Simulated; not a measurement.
# Run report: CH₇FOSi₂ (charge +4), single-point calculation

System: CH₇FOSi₂, charge +4.
Method: RKS PBE0-d3bjatm/aug-cc-pVDZ.

Some settings of this run were made unusual or wrong on purpose. The geometry comes from this level: PBE0-D4/def2-TZVP.

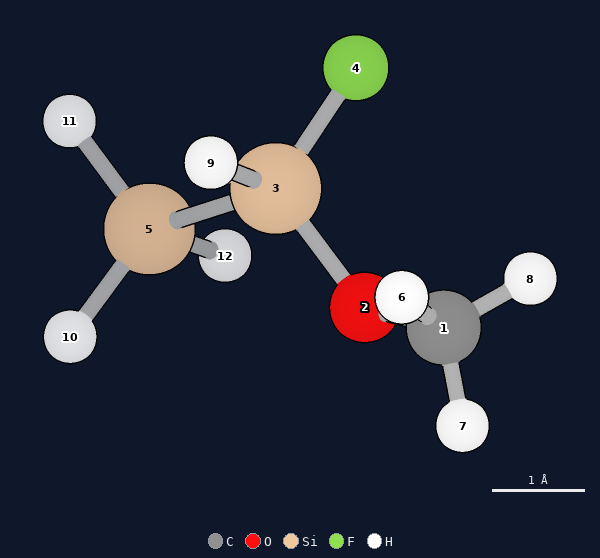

*The structure as given in the input (ball-and-stick view, seen at a tilt; atoms are numbered from 1 in the order of the input).*

Bond lengths as drawn: C–H 1.09 to 1.10 Å, C–O 1.41 Å, F–Si 1.60 Å, H–Si 1.49 Å, O–Si 1.63 Å and Si–Si 2.34 Å.

**What the run reported**

- outcome: converged
- total energy: −21583.0701 eV
- mean-field energy: −21582.8571 eV
- dispersion energy: −0.2129 eV
- SCF solution under orbital rotations: stable
- hardware: 4 threads of Arm Neoverse V1, 23 GiB of memory available, shared host
- wall time: 14 s (CPU time 54 s)
- peak memory: 0.76 GiB

This input holds a deliberate fault: charge. The program still converged, but the numbers can't be taken as results for the intended system.

**Input**
```yaml
crystal:
  periodic: [false, false, false]
  atoms:
    - {symbol: C, position_ang: [-1.618480, 0.307735, 1.583000]}
    - {symbol: O, position_ang: [-0.906509, 0.257598, 0.363549]}
    - {symbol: Si, position_ang: [0.550366, -0.440876, 0.158446]}
    - {symbol: F, position_ang: [0.428320, -2.036786, 0.271978]}
    - {symbol: Si, position_ang: [1.281286, 0.132759, -1.986860]}
    - {symbol: H, position_ang: [-0.946705, 0.465215, 2.434576]}
    - {symbol: H, position_ang: [-2.322648, 1.139596, 1.534980]}
    - {symbol: H, position_ang: [-2.176518, -0.619314, 1.740718]}
    - {symbol: H, position_ang: [1.454257, -0.043898, 1.273934]}
    - {symbol: H, position_ang: [1.467757, 1.606073, -2.066967]}
    - {symbol: H, position_ang: [2.582421, -0.529378, -2.271090]}
    - {symbol: H, position_ang: [0.283353, -0.293724, -3.002364]}
basis:
  gaussian: {orbitals: aug-cc-pVDZ}
total_charge: 4
hamiltonian: {xc: {name: PBE0}, dispersion: d3bjatm}
```

Launch command:
```bash
dft run in.yaml --threads 4 --pin off --events-out ev --progress --plain --max-ram 10444MiB
```

**Log**
```
Functional definition: PBE0
  name "PBE0"
  cite "Adamo & Barone, J. Chem. Phys. 110, 6158 (1999) doi:10.1063/1.478522"
  cite "Perdew, Burke & Ernzerhof, Phys. Rev. Lett. 77, 3865 (1996) doi:10.1103/PhysRevLett.77.3865"
  parent pbe
  parameter a = 0.25
  parameter kappa = 0.804
  parameter beta = 0.06672455060314922
  exchange = (1 - a)*pbe_x(kappa = kappa, mu = beta*pi^2/3) + a*exact_x
  correlation = pbe_c(beta = beta)
1744 factors; their error is unknown
mean field evaluation 1: about -21487.7153 eV, gradient 1.8e2 eV
mean field evaluation 2: about -19800.2692 eV, gradient 5.1e2 eV
mean field evaluation 4: about -21423.7398 eV, gradient 2.2e2 eV
mean field evaluation 8: about -21567.9315 eV, gradient 8.3e1 eV
mean field evaluation 16: about -21582.6807 eV, gradient 3.6e0 eV
mean field evaluation 32: about -21582.8571 eV, gradient 5.1e-4 eV
mean field evaluation 64: about -21581.7775 eV, gradient 1.3e1 eV
mean field -21582.85710024 eV, -793.1553690478 hartree, gradient 8.7e-6 eV, S^2 0.000000; 5 other end points of the search recorded, 0 dependent functions left out
reference -21582.85714514 eV, -793.1553706979 hartree; 27, 27 occupied and 159, 159 virtual orbitals, 1744 factors
Total energy: -21583.07005951 eV, -793.1631951565 hartree
```
